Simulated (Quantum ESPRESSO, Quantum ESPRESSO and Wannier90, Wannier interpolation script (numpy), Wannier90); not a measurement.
# Fe3Si: intrinsic Hall effects

How large a transverse current does the Berry curvature of Fe3Si drive, and how does it follow the filling?

Program: Quantum ESPRESSO and Wannier90. Level of theory: PBE, plane waves, spinors with spin–orbit coupling; Wannier interpolation. Results are calculated unless marked as measured.

The database entry behind the starting cell is an old determination (1945), so it need not match the best structure at ambient conditions.

### 1. Starting point

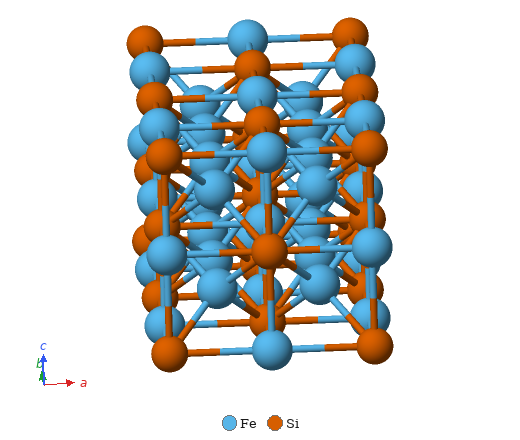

The cell as given, slightly off an axis (iron blue, silicon orange). 1×2×1 cells are drawn. This picture shows the conventional cell, with its axes. Some periodic images of atoms are drawn too.

The cell is taken from the Crystallography Open Database. 

### 2. The state with spin–orbit coupling

Without spin–orbit coupling the anomalous Hall conductivity of a collinear magnet vanishes, so the run uses two-component states. It also sets the energy scale for the windows of the Wannier step. With the coupling on, the direction of the moments lowers the symmetry and decides which components may be finite.

Starting order: parallel moments, majority spin along (0.00, 0.00, 1.00).

Input file scf.in:

```
&control
  calculation = 'scf', prefix = 'w', outdir = './tmp', pseudo_dir = './pseudo'
/
&system
  ibrav = 0, nat = 4, ntyp = 2
  ecutwfc = 77
  occupations = 'smearing', smearing = 'fd', degauss = 0.003675
  nbnd = 89
  noncolin = .true., lspinorb = .true.
  starting_magnetization(1) = 0.262, angle1(1) = 0.0000, angle2(1) = 0.0000
/
&electrons
  conv_thr = 1e-09, mixing_beta = 0.4, mixing_mode = 'plain', electron_maxstep = 100
/
CELL_PARAMETERS angstrom
 0.00000000 2.82750000 2.82750000
 2.82750000 0.00000000 2.82750000
 2.82750000 2.82750000 0.00000000
ATOMIC_SPECIES
 Fe 1.0 Fe.upf
 Si 1.0 Si.upf
ATOMIC_POSITIONS crystal
 Fe 0.50000000 0.50000000 0.50000000
 Fe 0.25000000 0.25000000 0.25000000
 Fe 0.75000000 0.75000000 0.75000000
 Si 0.00000000 0.00000000 0.00000000
K_POINTS automatic
 7 7 7 0 0 0
```

The run is started by

```
> OMP_NUM_THREADS=1 mpirun -n 4 pw.x -nk 4 -in scf.in > scf.out
```

What it wrote:

```text
[excerpt: banner, timings and solver notes left out]
Program PWSCF v.7.5 starts
     bravais-lattice index     =            0
     lattice parameter (alat)  =       7.5564  a.u.
     unit-cell volume          =     305.0945 (a.u.)^3
     number of atoms/cell      =            4
     number of atomic types    =            2
     number of electrons       =        52.00
     number of Kohn-Sham states=           89
     kinetic-energy cutoff     =      77.0000  Ry
     charge density cutoff     =     308.0000  Ry
     scf convergence threshold =      1.0E-09
     mixing beta               =       0.4000
     number of iterations used =            8  plain     mixing
     Exchange-correlation= PBE
                           (   1   4   3   4   0   0   0)
     Noncollinear calculation with spin-orbit
     celldm(1)=   7.556427  celldm(2)=   0.000000  celldm(3)=   0.000000
     celldm(4)=   0.000000  celldm(5)=   0.000000  celldm(6)=   0.000000
     crystal axes: (cart. coord. in units of alat)
               a(1) = (   0.000000   0.707107   0.707107 )
               a(2) = (   0.707107   0.000000   0.707107 )
               a(3) = (   0.707107   0.707107   0.000000 )
     reciprocal axes: (cart. coord. in units 2 pi/alat)
               b(1) = ( -0.707107  0.707107  0.707107 )
               b(2) = (  0.707107 -0.707107  0.707107 )
               b(3) = (  0.707107  0.707107 -0.707107 )
     PseudoPot. # 1 for Fe read from file:
     ./pseudo/Fe.upf
     Pseudo is Norm-conserving + core correction, Zval = 16.0
     Generated using ONCVPSP code by D. R. Hamann
     PseudoPot. # 2 for Si read from file:
     ./pseudo/Si.upf
     Pseudo is Norm-conserving + core correction, Zval =  4.0
     Generated using ONCVPSP code by D. R. Hamann
     atomic species   valence    mass     pseudopotential
     Fe               16.00     1.00000     Fe( 1.00)
     Si                4.00     1.00000     Si( 1.00)
     16 Sym. Ops., with inversion, found
   Cartesian axes
     site n.     atom                  positions (alat units)
         1        Fe     tau(   1) = (   0.7071068   0.7071068   0.7071068  )
         2        Fe     tau(   2) = (   0.3535534   0.3535534   0.3535534  )
         3        Fe     tau(   3) = (   1.0606602   1.0606602   1.0606602  )
         4        Si     tau(   4) = (   0.0000000   0.0000000   0.0000000  )
     number of k points=    40  Fermi-Dirac smearing, width (Ry)=  0.0037
                       cart. coord. in units 2pi/alat
[... cut ...]
    15.9203  16.0080  16.0311  16.1270  16.2323  16.2792  16.7911  16.8234
    16.8646  16.9015  16.9910  17.4319  17.5677  17.7607  17.8619  18.5863
    18.7667  18.7821  18.9875  19.3275  19.5148  19.5300  22.7887  23.4985
    24.8374  25.0943  25.4735  25.6880  25.7183  26.1821  28.6656  28.8445
    28.8764  29.1588  31.1792  31.3709  31.9255  32.0212  32.9423  33.2018
    34.0546  34.4832  35.6464  35.7701  36.2035  36.4296  36.7085  36.9158
    37.5423
          k = 0.6061-0.0000-0.4041 (  3460 PWs)   bands (ev):
   -70.8947 -69.7987 -69.7979 -68.1859 -68.1855 -68.0306 -37.7070 -37.2621
   -36.6648 -36.6484 -36.5624 -36.2727 -36.2451 -35.4218 -35.4143 -34.4387
   -34.4219 -34.3902 -34.0590 -34.0076 -33.9436 -33.7369 -33.6817 -33.5173
     9.0191   9.0714  11.9041  11.9922  12.1521  12.2750  13.2054  13.6470
    13.6929  14.3178  14.6011  14.6847  14.8941  15.3249  15.4460  15.5119
    15.9213  16.0025  16.0290  16.1324  16.2262  16.2784  16.7785  16.8301
    16.8684  16.9066  16.9916  17.4320  17.5670  17.7599  17.8634  18.5893
    18.7643  18.7806  18.9842  19.3300  19.5105  19.5351  22.7885  23.4986
    24.8379  25.0927  25.4756  25.6936  25.7114  26.1823  28.6653  28.8474
    28.8737  29.1588  31.1793  31.3708  31.9254  32.0213  32.9422  33.2018
    34.0548  34.4831  35.6463  35.7701  36.2034  36.4299  36.7084  36.9158
    37.5424
     the Fermi energy is    17.6602 ev
!    total energy              =    -760.47369683 Ry
     estimated scf accuracy    <          2.5E-10 Ry
     smearing contrib. (-TS)   =      -0.00182454 Ry
     internal energy E=F+TS    =    -760.47187229 Ry
     The total energy is F=E-TS. E is the sum of the following terms:
     one-electron contribution =    -369.27438708 Ry
     hartree contribution      =     216.47145831 Ry
     xc contribution           =    -109.98606252 Ry
     ewald contribution        =    -497.68288100 Ry
     total magnetization       =    -0.00    -0.00     5.32 Bohr mag/cell
     absolute magnetization    =     5.86 Bohr mag/cell
     convergence has been achieved in  17 iterations
     XML data file, charge density, pseudopotentials, collected wavefunctions
     Called by init_run:
     Called by electrons:
     Called by c_bands:
     Called by *egterg:
     Called by h_psi:
                                        0.00s GPU  (     663 calls)
     General routines
     Parallel routines
=------------------------------------------------------------------------------=
   JOB DONE.
=------------------------------------------------------------------------------=
=------------------------------------------------------------------------------=
   JOB DONE.
=------------------------------------------------------------------------------=
```

It took 2.8 min on 4 MPI ranks of Intel Xeon Platinum 8375C at 2.90GHz (Ice Lake), shared host; 11 min of CPU time.

Numbers from this step:

```yaml
fermi_energy: 17.66 eV
magnetization: 0, 0, 5.32 μB
absolute_magnetization: 5.86 μB
```

Spin moment in the sphere by atom:

```tsv
atom	x (μB)	y (μB)	z (μB)	size
Fe1	0.00	0.00	2.60	2.60
Fe2	0.00	0.00	1.47	1.47
Fe3	0.00	0.00	1.47	1.47
Si4	0.00	0.00	-0.08	0.08
```

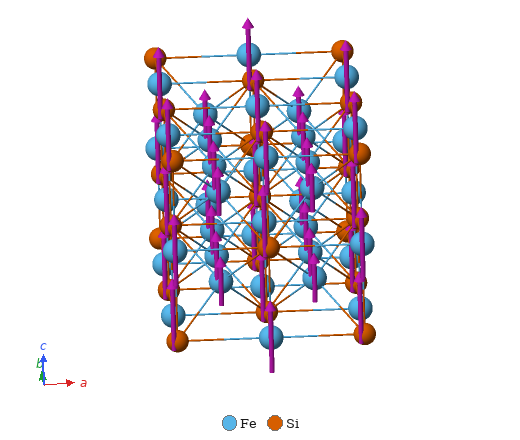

Spin moment in the sphere as arrows, the longest 2.60 μB. 1×2×1 conventional cells are drawn. Some periodic images of atoms are drawn too.

The run ends ferromagnetic, in the typed pattern.

### 3. Reference path

A path that lies mostly off the mesh serves as the test of the interpolation.

Input file bands.in:

```
&control
  calculation = 'bands', prefix = 'w', outdir = './tmp', pseudo_dir = './pseudo', verbosity = 'low'
/
&system
  ibrav = 0, nat = 4, ntyp = 2
  ecutwfc = 77
  occupations = 'smearing', smearing = 'fd', degauss = 0.003675
  nbnd = 89
  noncolin = .true., lspinorb = .true.
  starting_magnetization(1) = 0.262, angle1(1) = 0.0000, angle2(1) = 0.0000
/
&electrons
  conv_thr = 1e-09, mixing_beta = 0.4, mixing_mode = 'plain', electron_maxstep = 100, diago_full_acc = .true.
/
CELL_PARAMETERS angstrom
 0.00000000 2.82750000 2.82750000
 2.82750000 0.00000000 2.82750000
 2.82750000 2.82750000 0.00000000
ATOMIC_SPECIES
 Fe 1.0 Fe.upf
 Si 1.0 Si.upf
ATOMIC_POSITIONS crystal
 Fe 0.50000000 0.50000000 0.50000000
 Fe 0.25000000 0.25000000 0.25000000
 Fe 0.75000000 0.75000000 0.75000000
 Si 0.00000000 0.00000000 0.00000000
K_POINTS crystal_b
6
 0.00000000 0.00000000 0.00000000 10
 0.50000000 0.00000000 0.50000000 10
 0.62500000 0.25000000 0.62500000 10
 0.37500000 0.37500000 0.75000000 10
 0.00000000 0.00000000 0.00000000 10
 0.50000000 0.50000000 0.50000000 10
```

The run is started by

```
> OMP_NUM_THREADS=1 mpirun -n 4 pw.x -nk 4 -in bands.in > bands.out
```

What it wrote:

```text
[excerpt: banner, timings and solver notes left out]
[banner, memory and clock lines left out]
     bravais-lattice index     =            0
     lattice parameter (alat)  =       7.5564  a.u.
     unit-cell volume          =     305.0945 (a.u.)^3
     number of atoms/cell      =            4
     number of atomic types    =            2
     number of electrons       =        52.00
     number of Kohn-Sham states=           89
     kinetic-energy cutoff     =      77.0000  Ry
     charge density cutoff     =     308.0000  Ry
     Exchange-correlation= PBE
[...]
15.8737  15.8790  15.9832  16.1774  16.1916  16.2438  16.2601  16.8075
    16.8219  16.9424  17.1710  17.1925  17.2155  18.7967  18.8089  19.0277
    19.1583  19.1745  21.1275  21.1516  21.5265  21.9853  22.0764  22.1121
    22.3012  22.3366  22.7882  22.8122  25.7518  26.4354  28.7967  28.8162
    28.9442  28.9608  30.4606  30.7512  31.1000  31.2847  31.4681  31.5125
    31.9086  31.9523  36.9032  36.9422  37.0583  37.0978  38.9404  39.3233
    39.4677
     XML data file, pseudopotentials, collected wavefunctions
                                        0.00s GPU  (     513 calls)
                                        0.00s GPU  (     513 calls)
```

Run time: 94 s. Hardware: 4 MPI ranks; 6.2 min of CPU time.

### 4. Non-self-consistent run

This interface needs every point of a uniform mesh, without symmetry, and many empty states for the outer window.

Input file nscf.in:

```
&control
  calculation = 'nscf', prefix = 'w', outdir = './tmp', pseudo_dir = './pseudo', verbosity = 'low'
/
&system
  ibrav = 0, nat = 4, ntyp = 2
  ecutwfc = 77
  occupations = 'smearing', smearing = 'fd', degauss = 0.003675
  nbnd = 150
  noncolin = .true., lspinorb = .true.
  starting_magnetization(1) = 0.262, angle1(1) = 0.0000, angle2(1) = 0.0000
  nosym = .true., noinv = .true.
/
&electrons
  conv_thr = 1e-09, mixing_beta = 0.4, mixing_mode = 'plain', electron_maxstep = 100, diago_full_acc = .true.
/
CELL_PARAMETERS angstrom
 0.00000000 2.82750000 2.82750000
 2.82750000 0.00000000 2.82750000
 2.82750000 2.82750000 0.00000000
ATOMIC_SPECIES
 Fe 1.0 Fe.upf
 Si 1.0 Si.upf
ATOMIC_POSITIONS crystal
 Fe 0.50000000 0.50000000 0.50000000
 Fe 0.25000000 0.25000000 0.25000000
 Fe 0.75000000 0.75000000 0.75000000
 Si 0.00000000 0.00000000 0.00000000
K_POINTS crystal
64
 0.0000000000 0.0000000000 0.0000000000 0.01562500
 0.0000000000 0.0000000000 0.2500000000 0.01562500
 0.0000000000 0.0000000000 0.5000000000 0.01562500
 ... (the rest of the uniform mesh)
```

The run is started by

```
> OMP_NUM_THREADS=1 mpirun -n 4 pw.x -nk 4 -in nscf.in > nscf.out
```

What it wrote:

```text
[excerpt: banner, timings and solver notes left out]
[banner, memory and clock lines left out]
     bravais-lattice index     =            0
     lattice parameter (alat)  =       7.5564  a.u.
     unit-cell volume          =     305.0945 (a.u.)^3
     number of atoms/cell      =            4
     number of atomic types    =            2
     number of electrons       =        52.00
     number of Kohn-Sham states=          150
     kinetic-energy cutoff     =      77.0000  Ry
     charge density cutoff     =     308.0000  Ry
[...]
50.4699  50.4744  51.3533  51.3596  51.6206  51.6237  53.3213  53.4073
    53.4222  53.6646  53.6788  53.7848  54.9857  55.1928  56.9687  57.0123
    57.3431  57.3867  57.4478  57.6888  58.7175  58.7402  58.8777  58.9002
    59.5971  59.9071  62.3807  62.4119  62.6003  62.6673  62.7340  62.7568
    63.0341  63.0865  63.1081  63.1386  63.4148  63.5598
     the Fermi energy is    17.6782 ev
     (compare with:    17.6602 eV, computed in scf)
     XML data file, pseudopotentials, collected wavefunctions
                                        0.00s GPU  (     586 calls)
                                        0.00s GPU  (     586 calls)
```

It took 3.6 min on 4 MPI ranks; 14 min of CPU time.

### 5. Overlaps, projections and spin matrices

Overlaps between neighbouring points give spreads and the position operator; the spin matrices serve the spin current.

Input file pw2wan.in:

```
&inputpp
  outdir = './tmp', prefix = 'w', seedname = 'w'
  write_mmn = .true., write_amn = .true., write_spn = .true., spn_formatted = .true.
/
```

The run is started by

```
> OMP_NUM_THREADS=1 mpirun -n 4 pw2wannier90.x -in pw2wan.in > pw2wannier90.out
```

What it wrote:

```text
[excerpt: banner, timings and solver notes left out]
[banner, memory and clock lines left out]
     Reading nscf_save data
     ./tmp/w.save/
     IMPORTANT: XC functional enforced from input :
     Exchange-correlation= PBE
                           (   1   4   3   4   0   0   0)
     Any further DFT definition will be discarded
     Please, verify this is what you really want
     Reading collected, re-writing distributed wavefunctions
      Spin CASE ( non-collinear )
  Wannier mode is: standalone
  -----------------
  *** Reading nnkp
  -----------------
[...]
0.707107    0.707107    0.707107  1  1  1    1.000000
[... cut ...]
  *** Compute  A projections
  Number of local k points =       64
  AMN calculated
  ---------------
  *** Compute  M
  ---------------
  Number of local k points =       64
  MMN calculated
  ------------------
  *** Compute  Spin
  ------------------
  Number of local k points =       64
  SPIN calculated
  *** Orbital terms are not computed
  *** SHC terms are not computed
  ----------------
  *** Write bands
  ----------------
  *** Plot info is not printed
  *** Parity info is not printed
  ------------
  *** Stop pp
  ------------
     Internal routines:
     Internal routines:
```

Run time: 58 s. Hardware: 4 MPI ranks.

### 6. Subspace and localisation

Wannier90 first disentangles the subspace, then fixes the gauge.

Input file w.win:

```
num_wann = 62
num_bands = 126
exclude_bands = 1-24
dis_win_max = 60.82
dis_froz_max = 20.66
dis_num_iter = 200
dis_conv_tol = 1e-7
dis_mix_ratio = 0.8
num_iter = 200
conv_tol = 1e-6
conv_window = 4
num_print_cycles = 50
guiding_centres = true
spinors = true
spn_formatted = true
write_u_matrices = true
begin projections
f=0.500000,0.500000,0.500000:s;p;d
f=0.250000,0.250000,0.250000:s;p;d
f=0.750000,0.750000,0.750000:s;p;d
f=0.000000,0.000000,0.000000:s;p
end projections
begin unit_cell_cart
ang
 0.00000000 2.82750000 2.82750000
 2.82750000 0.00000000 2.82750000
 2.82750000 2.82750000 0.00000000
end unit_cell_cart
begin atoms_frac
Fe 0.50000000 0.50000000 0.50000000
Fe 0.25000000 0.25000000 0.25000000
Fe 0.75000000 0.75000000 0.75000000
Si 0.00000000 0.00000000 0.00000000
end atoms_frac
mp_grid = 4 4 4
begin kpoints
 0.0000000000 0.0000000000 0.0000000000
 0.0000000000 0.0000000000 0.2500000000
 0.0000000000 0.0000000000 0.5000000000
 ... (the rest of the uniform mesh)
end kpoints
```

The run is started by

```
> OMP_NUM_THREADS=1 mpirun -n 4 wannier90.x w > wannier90.out
```

What it wrote:

```text
[excerpt: banners, tables of k-points and intermediate centres left out]
                                    SYSTEM
                                    ------
                              Lattice Vectors (Ang)
                    a_1     0.000000   2.827500   2.827500
                    a_2     2.827500   0.000000   2.827500
                    a_3     2.827500   2.827500   0.000000
                   Unit Cell Volume:      45.21035  (Ang^3)
                        Reciprocal-Space Vectors (Ang^-1)
                    b_1    -1.111085   1.111085   1.111085
                    b_2     1.111085  -1.111085   1.111085
                    b_3     1.111085   1.111085  -1.111085
 *----------------------------------------------------------------------------*
 |   Site       Fractional Coordinate          Cartesian Coordinate (Ang)     |
 +----------------------------------------------------------------------------+
 | fe   1   0.50000   0.50000   0.50000   |    2.82750   2.82750   2.82750    |
 | fe   2   0.25000   0.25000   0.25000   |    1.41375   1.41375   1.41375    |
 | fe   3   0.75000   0.75000   0.75000   |    4.24125   4.24125   4.24125    |
 | si   1   0.00000   0.00000   0.00000   |    0.00000   0.00000   0.00000    |
 *----------------------------------------------------------------------------*
                                ------------
                                K-POINT GRID
                                ------------
             Grid size =  4 x  4 x  4      Total points =   64
 *---------------------------------- MAIN ------------------------------------*
 |  Number of Wannier Functions               :                62             |
[... cut ...]
  WF centre and spread   30  (  1.412339,  1.410205,  1.405238 )     0.52484064
  WF centre and spread   31  (  1.417536,  1.423161,  1.420905 )     0.50627672
  WF centre and spread   32  (  1.440761,  1.402580,  1.423293 )     0.52582104
  WF centre and spread   33  (  1.409861,  1.436020,  1.415567 )     0.52858400
  WF centre and spread   34  (  1.387571,  1.413336,  1.413515 )     0.57852795
  WF centre and spread   35  (  1.425338,  1.399681,  1.447892 )     0.50750383
  WF centre and spread   36  (  1.416691,  1.422770,  1.413185 )     0.52463752
  WF centre and spread   37  (  4.742523,  4.740530,  4.736623 )     0.88512593
  WF centre and spread   38  (  3.728527,  3.729097,  4.753292 )     0.89540684
  WF centre and spread   39  (  4.738975,  3.743744,  3.740640 )     0.88221048
  WF centre and spread   40  (  4.752562,  4.752768,  4.755112 )     0.89526110
  WF centre and spread   41  (  3.741127,  4.739285,  3.743492 )     0.88262379
  WF centre and spread   42  (  4.756487,  3.728601,  3.731665 )     0.89388715
  WF centre and spread   43  (  3.743358,  3.739663,  4.738165 )     0.88285867
  WF centre and spread   44  (  3.728780,  4.756268,  3.731854 )     0.89809772
  WF centre and spread   45  (  4.237088,  4.226787,  4.287801 )     0.52699437
  WF centre and spread   46  (  4.243657,  4.243491,  4.194255 )     0.57655633
  WF centre and spread   47  (  4.231867,  4.239907,  4.245453 )     0.50740294
  WF centre and spread   48  (  4.231906,  4.248948,  4.241307 )     0.52499122
  WF centre and spread   49  (  4.246468,  4.250870,  4.234111 )     0.50628527
  WF centre and spread   50  (  4.244150,  4.232094,  4.242732 )     0.52476317
  WF centre and spread   51  (  4.236224,  4.263786,  4.239218 )     0.52856682
  WF centre and spread   52  (  4.231926,  4.226456,  4.241990 )     0.57944514
  WF centre and spread   53  (  4.253570,  4.226700,  4.205676 )     0.50758700
  WF centre and spread   54  (  4.253189,  4.253465,  4.279108 )     0.52682472
  WF centre and spread   55  ( -0.297331, -0.226304, -0.277491 )     0.88780519
  WF centre and spread   56  (  0.183671, -0.211558,  0.373647 )     0.88746264
  WF centre and spread   57  ( -0.087677, -0.112873,  0.442834 )     0.88680033
  WF centre and spread   58  (  0.174804, -0.195416, -0.386479 )     0.88740945
  WF centre and spread   59  (  0.435118, -0.123297, -0.109600 )     0.88682437
  WF centre and spread   60  ( -0.464124, -0.050642,  0.004528 )     0.88668899
  WF centre and spread   61  ( -0.052757,  0.458548, -0.058804 )     0.88659587
  WF centre and spread   62  (  0.110125,  0.453700,  0.008585 )     0.88675640
  Sum of centres and spreads (152.686732,152.676875,152.682094 )    45.87656911
         Spreads (Ang^2)       Omega I      =    37.651946011
        ================       Omega D      =     0.000764842
                               Omega OD     =     8.223858262
    Final Spread (Ang^2)       Omega Total  =    45.876569114
 Writing checkpoint file w.chk... done
 *---------------------------------------------------------------------------*
 |                               PLOTTING                                    |
 *---------------------------------------------------------------------------*
 *===========================================================================*
 *===========================================================================*
 All done: wannier90 exiting
```

Numbers from this step:

| Quantity | Value |
| --- | --- |
| gauge-invariant spread | 37.65 Å² |
| diagonal spread | 7.65e-4 Å² |
| off-diagonal spread | 8.224 Å² |
| total spread | 45.88 Å² |

(Continued in part 2 of 3.)

[Logs and program files are shortened in this print: banners, set-up blocks, solver, clock and traceback lines can be left out without a mark of their own.]

[Logs are printed without paths, hosts, clocks, repeated set-up lines and the standing remarks that a program may print on its own settings, such as how far it seeks lower states.]

[Hosts, paths, dates, database ids (printed as entryN), source tags and the programs' standing remarks are cut or masked in the printed files.]

[Where a cell is said to come from a database of computed structures, the database is the Materials Project.]

[Lattice constants of own cells that a recipe calls measured were typed without a cited source.]
